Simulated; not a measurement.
# One crystal, many levels of theory: MgI2 (layers cut from the bulk crystal)

Wanted: a ladder of band gaps for MgI2 (layers cut from the bulk crystal), cheapest first.

Method: density functionals, hybrids and G0W0, plane waves, PAW.

**1. Set-up**

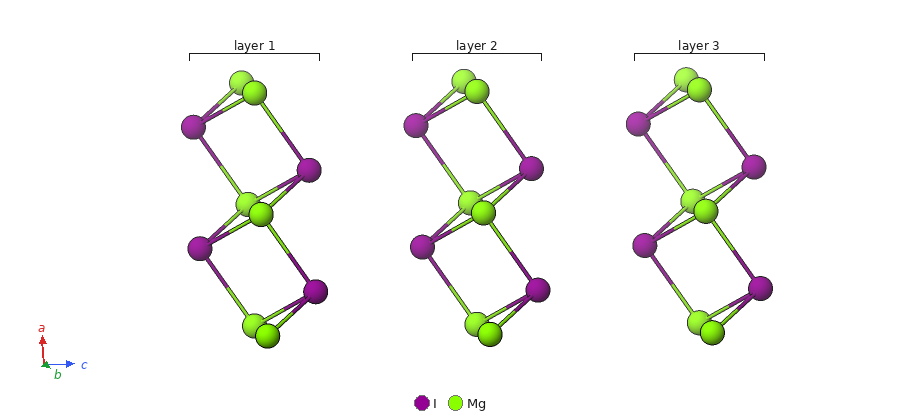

The cell as given, from the side, with the c axis across the page (iodine purple, magnesium green). 2×1×1 cells are drawn. Some periodic images of atoms are drawn too.

The cell holds 9 atoms: 6 I and 3 Mg. Cell: a = 4.128 Å, b = 4.128 Å, c = 57.300 Å, α = 90.0°, β = 90.0°, γ = 120.0°. It derives from MgI2. Regions: layer 1, 3 atoms (2 I and 1 Mg); layer 2, 3 atoms (2 I and 1 Mg); layer 3, 3 atoms (2 I and 1 Mg). Vacuum lies along c.

The structure was relaxed with PBE-D3(BJ). At the settings of the band run the largest force is still 0.10 eV/Å. The runs that relaxed it are not among those shown. Spin-orbit coupling is left out unless a step names it. The Coulomb interaction is cut off across the vacuum.

**2. PBE on the 6×6×1 mesh**

Levels along a band path, at the cheap level, show where the edges lie and whether the meshes to come will hold them.

This step: DFT, PBE, plane waves, PAW; PAW set soft_1.

input.yaml

```yaml
crystal:
  lattice:
    - [4.128293929, 0.0, 0.0]
    - [-2.0641469645, 3.5752074168, 0.0]
    - [0.0, 0.0, 57.3]
  atoms:
    - { symbol: I, position: [0.6666666667, 0.3333333333, 0.3513382712] }
    - { symbol: Mg, position: [0.0, 0.0, 0.3806744488] }
    - { symbol: I, position: [0.3333333333, 0.6666666667, 0.4099467153] }
    - { symbol: I, position: [0.6666666667, 0.3333333333, 0.470761918] }
    - { symbol: Mg, position: [0.0, 0.0, 0.5] }
    - { symbol: I, position: [0.3333333333, 0.6666666667, 0.529238082] }
    - { symbol: I, position: [0.6666666667, 0.3333333333, 0.5900532847] }
    - { symbol: Mg, position: [0.0, 0.0, 0.6193255512] }
    - { symbol: I, position: [0.3333333333, 0.6666666667, 0.6486617288] }
  periodic: [true, true, false]
kpoints:
  mp_grid: { grid: [6, 6, 1] }
  band_path:
    path:
      - [0, 0, 0]
      - [0.5, 0, 0]
      - [0.3333333333333, 0.3333333333333, 0]
      - [0, 0, 0]
    npoints: 10
hamiltonian:
  xc: pbe
  pseudopotentials: { kind: paw, paw: { folder: soft_1 } }
scf:
  occupations: { method: fermi_dirac, width: 0.02 }
  n_extra_bands: 7
output:
  eigenvalues: true
  forces: true
  stress: true
  write_density: true
  write_potential: true
  elf: true
  volumetric_format: npy
```

Command:

```
$ dft run input.yaml --threads 3 --pin off --max-ram 92160MiB --backend cuda --events-out ev --progress --plain --runs-dir out --devices 1 --max-vram 13GiB
```

Numbers of over 12 decimals in the logs are rounded to 6 here.

The program printed:

```text
scf.n_extra_bands = 7 over 66 filled bands (N_el = 132.0): the run solves 73 bands
GPUs: using 1 of 1 available (devices: 1).
Engine: dft, x86_64-unknown-linux-gnu
Pseudopotentials: kind: paw
Pseudopotential: I, paw, valence charge 17, recommended cutoff 420 eV (normal), soft_1/I.paw
Pseudopotential: Mg, paw, valence charge 10, recommended cutoff 420 eV (normal), soft_1/Mg.paw
Functional definition: PBE
  parameter kappa = 0.804
  parameter beta = 0.066725
  exchange = pbe_x(kappa = kappa, mu = beta*pi^2/3)
  correlation = pbe_c(beta = beta)
device memory: the entry about to start is reckoned to put 7.0 GiB on a device that reports 44.0 GiB free (of which the cap on the GPU budget leaves the run 13.0 GiB)
GPU FFT provider: cuFFT
GPU libraries: cuBLAS 13.8.2, cuFFT 12.4.0, cuSOLVER 12.3.4
Crystal: 9 atoms, lattice volume = 845.720 Å³
Basis set: ecut = 420 eV, 16331 PW (Γ), exchange–correlation on 60×60×768 points (8 copies of the dense FFT grid, shifted against one another)
Bands: 73, of which v1, the nominal top of the filled ones, is band 66 counted from 1 (65 counted from 0)
Symmetry: 12 space group operations
Space group: P-3m1 (ITA 164), of the structure as read, at distance tolerance 9.5e-5 Å
k-points: 7 of 36
Non-local potential: I, projectors of the file, l = 0: 2, l = 1: 2, l = 2: 2, l = 3: 1
Non-local potential: Mg, projectors of the file, l = 0: 3, l = 1: 2, l = 2: 1
PAW form: soft (Blöchl's): semilocal exchange-correlation on the pseudo side does not see the compensation charge
PAW one-centre angular grid: I, 590 points (default); XC on 64 Gauss nodes
PAW one-centre angular grid: Mg, 110 points (default); XC on 64 Gauss nodes
Initial density: superposition of atomic densities (neutral atoms: chi_scale 0, normalization atom)
Initial wavefunctions: pseudopotential atomic-orbital guess
GPU buffer pool allocated for 345600 grid points (all kernels)
GPU transforms: local potential and band sums: pruned to the plane-wave sphere, on 27×27×384
Functional: x = pbe(κ = 0.804, μ = 0.219515), c = pbe(β = 0.066725)
iter 1 solved again at ethr=1.25e-3 eV; its pass at ethr=3.10e-3 eV (dr2=1.65e0 eV) is discarded
SCF iter   1: F=—  HF=-50859.331985 eV  |F-HF|=—  |Δ(HF+E_count)|=         —  Δρ=9.95e-3  dr2=1.59e0  ethr=1.25e-3  ⟨swp⟩=2.0  Hψ=3842  notcnv=0
preconditioner: auto → Resta (q_TF=auto, 2.002 Å⁻¹)  ε∞=1.9  [insulator: Δε(μ)=3.916 eV  Ē_g=9.451 eV  σ=0.020 eV  W_gap=1.00  n_scr=138 (ndim 8)  ℏωp=8.8 eV  f_vac=0.639  D(μ)=0.00/eV (n_scr^D=0)  ε∞_Penn≈1.9  vacuum switching on, ρ_ref=6.5e-3 e/Å³]
SCF iter   2: F=—  HF=-50858.990582 eV  |F-HF|=—  |Δ(HF+E_count)|=   3.41e-1  Δρ=4.98e-3  dr2=2.72e-1  ethr=1.21e-3  ⟨swp⟩=3.6  Hψ=762  notcnv=0
SCF iter   3: F=—  HF=-50858.961739 eV  |F-HF|=—  |Δ(HF+E_count)|=   2.88e-2  Δρ=1.52e-3  dr2=3.54e-2  ethr=2.06e-4  ⟨swp⟩=4.6  Hψ=918  notcnv=0
SCF iter   4: F=—  HF=-50858.959124 eV  |F-HF|=—  |Δ(HF+E_count)|=   2.62e-3  Δρ=4.43e-4  dr2=1.88e-3  ethr=2.68e-5  ⟨swp⟩=4.6  Hψ=941  notcnv=0  defer=1
SCF iter   5: F=—  HF=-50858.959151 eV  |F-HF|=—  |Δ(HF+E_count)|=   2.77e-5  Δρ=1.14e-4  dr2=1.09e-4  ethr=1.43e-6  ⟨swp⟩=3.0  Hψ=886  notcnv=0  defer=1
SCF iter   6: F=—  HF=-50858.959195 eV  |F-HF|=—  |Δ(HF+E_count)|=   4.37e-5  Δρ=3.94e-5  dr2=6.38e-5  ethr=8.24e-8  ⟨swp⟩=2.9  Hψ=1059  notcnv=0  defer=1
SCF iter   7: F=—  HF=-50858.960004 eV  |F-HF|=—  |Δ(HF+E_count)|=   8.09e-4  Δρ=1.61e-5  dr2=5.59e-6  ethr=4.84e-8  ⟨swp⟩=2.9  Hψ=712  notcnv=0  defer=1
SCF iter   8: F=—  HF=-50858.960004 eV  |F-HF|=—  |Δ(HF+E_count)|=   2.72e-7  Δρ=3.64e-6  dr2=1.52e-7  ethr=4.23e-9  ⟨swp⟩=3.0  Hψ=807  notcnv=0  defer=1
SCF iter   9: F=-50858.960005 eV  HF=-50858.960004 eV  |F-HF|=8.32e-9  |Δ(HF+E_count)|=   1.62e-7  Δρ=1.32e-6  dr2=3.32e-8  ethr=7.58e-11  ⟨swp⟩=21.0  Hψ=5425  notcnv=0
SCF 1 converged in 9 iterations: F = -50858.960005 eV  dr2 = 3.32e-8
[...]
device memory: the entry about to start is reckoned to put 5.1 GiB on a device that reports 43.9 GiB free (of which the cap on the GPU budget leaves the run 13.0 GiB)
NSCF: frozen V_eff on 31 k-points
SCF converged after 9 iterations
Free energy (F): -50858.960005 eV
Harris-Foulkes:  -50858.960004 eV  (|F-HF|=8.32e-9)
Internal energy: -50858.960005 eV  (E = F + TS)
E sigma→0 (E₀):  -50858.960005 eV
Fermi energy:    -4.535264 eV
--- Per-component energies (eV) ---
  E_band       = -4849.851378
  E_kinetic    = 1168.623717
  E_local      = -834654.774188  (includes V_loc(G=0)·N_el)
  E_nonlocal   = 1280.758140
  E_hartree    = 415120.091645
  E_xc         = -728.256643
  E_vxc        = -770.598742  (∫ρ·V_xc dr)
  E_paw        = -29611.630452  (= ΣΔE_a)
  E_vpaw       = -2114.075982  (= ΣTr[D̂ρ^β])
  E_aug_tail   = -0.015416  (compensation charges beyond the density's cutoff)
  E_ewald      = 396566.243193
  E_smearing   = -0.000000  (= −TS)
  E_closure    = -0.000000  (closes the sum)
  Σ components = -50858.960005   (vs F -50858.960005, Δ=0.00e0)
--- Forces (eV/Å), atoms counted from 1 ---
  atom   1  I     -0.00000000    -0.00000000    -0.09955297
  atom   2  Mg    -0.00000000     0.00000000    -0.02662510
  atom   3  I      0.00000000     0.00000000    -0.00917164
  atom   4  I     -0.00000000    -0.00000000    -0.00475433
  atom   5  Mg     0.00000000     0.00000000     0.00000000
  atom   6  I     -0.00000000     0.00000000     0.00475433
  atom   7  I      0.00000000    -0.00000000     0.00917164
  atom   8  Mg     0.00000000    -0.00000000     0.02662510
  atom   9  I     -0.00000000     0.00000000     0.09955297
  max |Σ_I F_I| component: 2.76e-17 eV/Å
--- 2D stress c σ (N/m, compression-positive) ---
        3.013096       0.000000       0.000000
        0.000000       3.013096       0.000000
        0.000000       0.000000       0.000000
  P = ½ c Tr σ = 3.0131 N/m
--- Band table (eV; the first three rows and the last of 7) ---
  k-point 0: bands = [... 62 lower, -6.3511, -6.3511, -6.3258, -6.3258, -2.4256, -2.1173, -1.7203 (-1.7203°), -1.4351 (-1.4351°), ... 3 higher]
  k-point 1: bands = [... 62 lower, -6.5178, -6.4944, -6.4440, -6.3965, -1.6591 (-1.6591°), -1.5784 (-1.5784°), -1.4604 (-1.4604°), -0.8462 (-0.8462°), ... 3 higher]
  k-point 2: bands = [... 62 lower, -6.7963, -6.7903, -6.6987, -6.6285, -2.4001, -2.2435, -2.1373, -1.1020, ... 3 higher]
  k-point 6: bands = [... 62 lower, -7.1677, -7.1677, -6.9282, -6.9282, -2.2837, -1.9578, -1.5968, -0.3846, ... 3 higher]
  ° read free of the cell's end (the report's vacuum.weakly_bound_levels)
```

The job ended after 11 s (1 × NVIDIA H100 80GB HBM3 (shared by 6 runs) with 3 threads of AMD EPYC 7R13 (Zen 3), shared host; peak memory 1.3 GiB).

The column dr2 measures how far the density is from self-consistency, as an energy; F and HF (Harris–Foulkes) agree once it is small.

Numbers from this step:

| Item | Value |
| --- | --- |
| filled bands | 66 |
| gap | 3.589 eV |
| valence top at | Γ |
| conduction bottom at | M |
| least direct gap | 3.900 eV |
| cell height | 57.30 Å |
| thickness between outer atoms | 17.04 Å |
| ionisation potential (top face) | 6.326 eV |
| electron affinity (top face) | 2.737 eV |

The gap is indirect, with the least direct gap 0.31 eV higher.

**3. PBE+SOC on the 6×6×1 mesh**

Spin-orbit coupling can split or shift the edges; a non-collinear run measures by how much.

This step: DFT, PBE with spin-orbit coupling, plane waves, PAW; PAW set soft_1.

input.yaml: that of step 2 with these lines changed.

```diff
@@ -19,14 +19,13 @@
   band_path:
-    path:
-      - [0, 0, 0]
-      - [0.5, 0, 0]
-      - [0.3333333333333, 0.3333333333333, 0]
-      - [0, 0, 0]
-    npoints: 10
+    path: [[0.0, 0.0, 0.0], [0.5, 0.0, 0.0], [0.3333333333, 0.3333333333, 0.0]]
+    npoints: 1
 hamiltonian:
   xc: pbe
-  pseudopotentials: { kind: paw, paw: { folder: soft_1 } }
+  pseudopotentials: { kind: paw_fr, paw: { folder: soft_1 } }
 scf:
-  occupations: { method: fermi_dirac, width: 0.02 }
-  n_extra_bands: 7
+  occupations: { method: fixed }
+  n_extra_bands: 14
+magnetization:
+  noncollinear: true
+  spin_orbit: true
 output:
@@ -35,5 +34 @@
   stress: true
-  write_density: true
-  write_potential: true
-  elf: true
-  volumetric_format: npy
```

The program printed:

```text
[...]
GPUs: using 1 of 1 available (devices: 1).
[...]
non-collinear run that drives no moment, with spin-orbit: no starting moment large enough to seed its density (crystal.atoms[].spin), no starting occupations that ask for one, no magnetisation constraint and no magnetic field, so the semilocal B_xc is pinned to zero
[...]
GPU FFT provider: cuFFT
GPU libraries: cuBLAS 13.8.2, cuFFT 12.4.0, cuSOLVER 12.3.4
Crystal: 9 atoms, lattice volume = 845.720 Å³
Basis set: ecut = 420 eV, 16331 PW (Γ), exchange–correlation on 60×60×768 points (8 copies of the dense FFT grid, shifted against one another)
Bands: 146, of which v1, the nominal top of the filled ones, is band 132 counted from 1 (131 counted from 0)
Symmetry: 12 space group operations + 12 with time reversal
[...]
k-points: 7 of 36
[...]
atom   7  I     -0.00000000    -0.00000000    -0.00242035
  atom   8  Mg     0.00000000    -0.00000000     0.02662789
  atom   9  I      0.00000000     0.00000000     0.11113693
  max |Σ_I F_I| component: 1.16e-17 eV/Å
--- 2D stress c σ (N/m, compression-positive) ---
        3.154050       0.000000       0.000000
        0.000000       3.154050       0.000000
        0.000000       0.000000       0.000000
  P = ½ c Tr σ = 3.1541 N/m
--- Band table (eV; the first three rows and the last of 7) ---
  k-point 0: bands = [... 128 lower, -5.9863, -5.9863, -5.9599, -5.9599, -2.4128, -2.4128, -2.1037, -2.1037, ... 10 higher]
  k-point 1: bands = [... 128 lower, -6.2447, -6.2447, -6.1051, -6.1051, -1.6485 (-1.6485°), -1.6485 (-1.6485°), -1.5687 (-1.5687°), -1.5687 (-1.5687°), ... 10 higher]
  k-point 2: bands = [... 128 lower, -6.4695, -6.4695, -6.3805, -6.3805, -2.3902, -2.3902, -2.2336, -2.2336, ... 10 higher]
  k-point 6: bands = [... 128 lower, -6.9812, -6.9812, -6.7910, -6.7910, -2.2806, -2.2806, -1.9561, -1.9561, ... 10 higher]
  ° read free of the cell's end (the report's vacuum.weakly_bound_levels)
[key lines of the parts left out:]
SCF converged after 9 iterations
Magnetization: |M| = 0.0000 μB,  M = (+0.0000, +0.0000, +0.0000) μB
Free energy (F): -50877.294019 eV
Fermi energy:    -5.959880 eV
```

Run time: 12 s. Hardware: 1 × NVIDIA H100 80GB HBM3 (shared by 6 runs) with 3 threads; peak memory 1.4 GiB.

This step gave:

```yaml
gap: 3.234 eV
valence_top_at: Γ
conduction_bottom_at: M
least_direct_gap: 3.547 eV
cell_height: 57.30 Å
thickness_between_outer_atoms: 17.04 Å
ionisation_potential_top_face: 5.960 eV
electron_affinity_top_face: 2.726 eV
```

The gap stands −0.36 eV against PBE.

**4. HSE06 on the 6×6×1 mesh**

HSE06 mixes in a quarter of exact exchange at short range. Exchange couples all pairs of k points, which makes a full band path dear, so levels are read on the mesh and at chosen points.

This step: DFT, HSE06, plane waves, PAW; PAW set soft_1.

input.yaml: that of step 3 with these lines changed.

```diff
@@ -22,13 +22,8 @@
 hamiltonian:
-  xc: pbe
-  pseudopotentials: { kind: paw_fr, paw: { folder: soft_1 } }
+  xc: hse06
+  pseudopotentials: { kind: paw, paw: { folder: soft_1 } }
 scf:
   occupations: { method: fixed }
-  n_extra_bands: 14
-magnetization:
-  noncollinear: true
-  spin_orbit: true
+  n_extra_bands: 7
 output:
   eigenvalues: true
-  forces: true
-  stress: true
```

The program printed:

```text
[...]
GPUs: using 1 of 1 available (devices: 1).
[...]
davidson cushion auto → on  (no smearing: the cushion is to keep the highest requested band from converging to the state above it; pin scf.eigensolver.cushion to override)
[...]
GPU FFT provider: cuFFT
GPU libraries: cuBLAS 13.8.2, cuFFT 12.4.0, cuSOLVER 12.3.4
Crystal: 9 atoms, lattice volume = 845.720 Å³
Basis set: ecut = 420 eV, 16331 PW (Γ)
[...]
k-point 0: bands = [... 62 lower, -7.0163, -7.0163, -6.9879, -6.9879, -2.0616, -1.7567, -1.3433, -1.1258, ... 3 higher]
  k-point 1: bands = [... 62 lower, -7.1937, -7.1733, -7.1160, -7.0642, -1.2774, -1.2000, -1.0767, -0.5327, ... 3 higher]
  k-point 2: bands = [... 62 lower, -7.4940, -7.4906, -7.3908, -7.3148, -2.0862, -1.9271, -1.8210, -0.8211, ... 3 higher]
  k-point 6: bands = [... 62 lower, -7.8979, -7.8979, -7.6426, -7.6426, -1.9790, -1.6237, -1.2233, -0.0483, ... 3 higher]
  the weakly bound empty levels are not read free of the cell's end (exact_exchange)
[key lines of the parts left out:]
Free energy (F): -50888.688082 eV
Fermi energy:    -6.987898 eV
```

It took 69 s on 1 × NVIDIA H100 80GB HBM3 (shared by 6 runs) with 3 threads; peak memory 2.7 GiB; 1.9 min of CPU time.

This step gave:

| Item | Value |
| --- | --- |
| gap | 4.547 eV |
| valence top at | Γ |
| conduction bottom at | M |
| least direct gap | 4.926 eV |
| ionisation potential (top face) | 6.988 eV |
| electron affinity (top face) | 2.441 eV |

The gap stands +0.96 eV against PBE.

**5. G0W0@PBE, 6×6×1 mesh, 1006 empty bands, screening to 65 eV, PAW set soft_1 files**

G0W0 replaces the xc potential by the self-energy, built once from these orbitals. Only a window of levels is corrected, while the sums run over the empty bands that the input names. This step takes PAW set soft_1 files.

This step: G0W0 on PBE, plane waves, PAW; PAW set soft_1.

input.yaml: that of step 4 with these lines changed.

```diff
@@ -18,7 +18,4 @@
   mp_grid: { grid: [6, 6, 1] }
-  band_path:
-    path: [[0.0, 0.0, 0.0], [0.5, 0.0, 0.0], [0.3333333333, 0.3333333333, 0.0]]
-    npoints: 1
 hamiltonian:
-  xc: hse06
+  xc: pbe
   pseudopotentials: { kind: paw, paw: { folder: soft_1 } }
@@ -26,4 +23,8 @@
   occupations: { method: fixed }
-  n_extra_bands: 7
-output:
-  eigenvalues: true
+  convergence: { dr2_threshold: 1.0e-10 }
+gw:
+  n_empty_bands: 1006
+  ecut_chi: 65.0
+  qp_bands: [v3, c3]
+  qp_kpoints: band_edges
+  screening: { model: contour_deformation }
```

The program printed:

```text
GPUs: using 1 of 1 available (devices: 1).
[...]
GPU FFT provider: cuFFT
GPU libraries: cuBLAS 13.8.2, cuFFT 12.4.0, cuSOLVER 12.3.4
Crystal: 9 atoms, lattice volume = 845.720 Å³
Basis set: ecut = 420 eV, 16331 PW (Γ)
Bands: 80, of which v1, the nominal top of the filled ones, is band 66 counted from 1 (65 counted from 0)
[... 1 set-up line as in the run before ...]
[...]
k-points: 7 of 36
[...]
1    65     -6.4439   -17.6760     1.6776   -14.9388  0.7947    -7.5189    -7.5035  root
[...]
6    66     -6.9282   -17.2993     1.8470   -14.3564  0.7902    -8.0419    -8.0241  root
     6    67     -2.2837    -6.4362    -3.2739   -10.4408  0.8155    -1.5471    -1.5530  root
     6    68     -1.9577    -6.8364    -3.3219   -11.0032  0.8117    -1.1042    -1.1129  root
     6    69     -1.5968    -7.4557    -3.4852   -11.8530  0.8062    -0.6739    -0.6847  root
[key lines of the parts left out:]
SCF converged after 12 iterations
Free energy (F): -50858.960078 eV
Fermi energy:    -6.325795 eV
```

Elapsed: 87 s, on 1 × NVIDIA H100 80GB HBM3 (shared by 6 runs) with 3 threads; peak memory 4.8 GiB; 2.3 min of CPU time.

This step gave:

```yaml
bands_summed: 1072
plane_waves_in_the_screening_matrix: 1029
g0w0_gap_on_the_mesh: 5.341 eV
k_of_the_valence_top: 0, 0, 0
k_of_the_conduction_bottom: 0, -0.5, 0
starting_gap_on_the_mesh: 3.589 eV
least_direct_g0w0_gap_on_the_computed_points: 5.687 eV
```

The gap on the mesh goes from 3.59 eV to 5.34 eV, a correction of +1.75 eV. Between the two edge states, bare exchange in place of the xc potential would open the gap by 6.66 eV, and correlation takes back 4.91 eV.

**6. All levels together**

Times are wall times on 1 × NVIDIA H100 80GB HBM3 (shared by 6 runs) with 3 threads of AMD EPYC 7R13 (Zen 3), shared host, good to a factor of about two. G0W0 rows are gaps on the mesh, lowered by the amount that the mesh misses the start's edges, a rough step that assumes the same correction there, and left as they are where G0W0 moved an edge. Each GW time includes its own self-consistent start, and the row with a band path holds that path's cost.

| level | mesh | empty bands, cutoff | gap (eV) | least direct gap (eV) | time |
| --- | --- | --- | --- | --- | --- |
| PBE | 6×6×1 | - | 3.59 | 3.90 | 11 s |
| PBE+SOC | 6×6×1 | - | 3.23 | 3.55 | 12 s |
| HSE06 | 6×6×1 | - | 4.55 | 4.93 | 69 s |
| G0W0@PBE | 6×6×1 | 1006, 65 eV | 5.34 | - | 87 s |

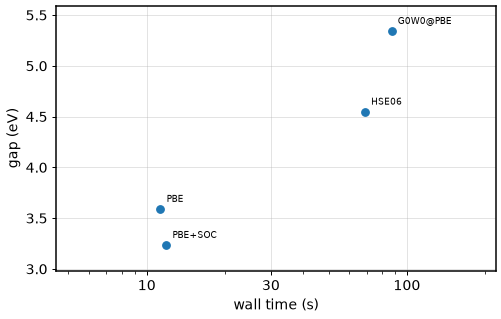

Gap against wall time for each level.

**7. Outcome**

- PBE: 3.59 eV
- PBE+SOC: 3.23 eV
- HSE06: 4.55 eV
- G0W0@PBE: 5.34 eV (1072 bands)
- how G0W0 is read: gap on the mesh, lowered by the amount that the mesh misses the start's edges, a rough step that assumes the same correction there
- known limits: not at the basis limit; coarse mesh for a sheet; no spin-orbit coupling

No functional comes within 0.25 eV of G0W0@PBE. Of the functionals, HSE06 lies nearest G0W0@PBE (−0.79 eV). Spin-orbit coupling changes the PBE gap by −0.36 eV; only rows marked SOC hold it. Bands and cutoff are finite, so the gap is not at the basis limit. The miss can reach some tenths of an eV and take either sign; the mesh is an error of its own. The mesh in the plane is coarse for a sheet; gap and any exciton binding can still move on denser ones.

[Paths, hosts, dates, memory and timing lines, banners, echoed tables and standing remarks are left out of the program output.]

[Logs are printed without paths, hosts, clocks, repeated set-up lines and the standing remarks that a program may print on its own settings, such as how far it seeks lower states.]

[Runs of the session that timed out or met a known fault of the program may be left out.]

[Cells called generated may have been cut or substituted from an entry of the Crystallography Open Database or the Materials Project.]

[Hosts, paths, dates, database ids (printed as entryN), source tags and the programs' standing remarks are cut or masked in the printed files.]
